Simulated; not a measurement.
# CsPbF₃: crystal structure

CsPbF₃ in the cubic space group Pm3̄m; a = 4.729 Å. The picture shows the structure after relaxing cell and atoms with LDA.

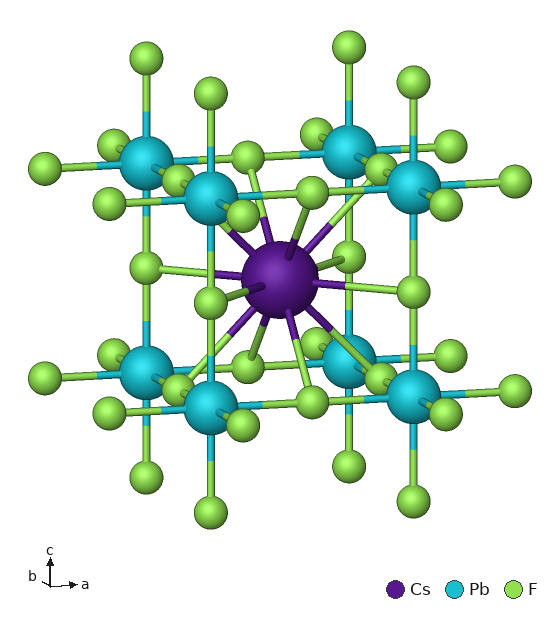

Atoms beyond the cell are drawn where they complete the neighbours of those inside.

Around each Cs lie twelve F, at the corners of a regular cuboctahedron, 3.34 Å away. Each Pb has six F neighbours, 2.36 Å away, at the corners of a regular octahedron. The CsF₁₂ cuboctahedra share faces and corners with one another. The PbF₆ octahedra share corners with one another. Each F is bound to four Cs and two Pb. Taken together, the bonds run through the whole crystal in three dimensions.

With 1 formula unit in a cell of 105.8 Å³ the density is 6.23 g/cm³. Whether CsPbF₃ takes this structure at room conditions isn't tested here.

Run time: 5.6 s on 4 threads of Arm Neoverse V2, shared host (cell relaxation, LDA, CsPbF3, 5 atoms, k-mesh 6×6×6, cutoff 420 eV).
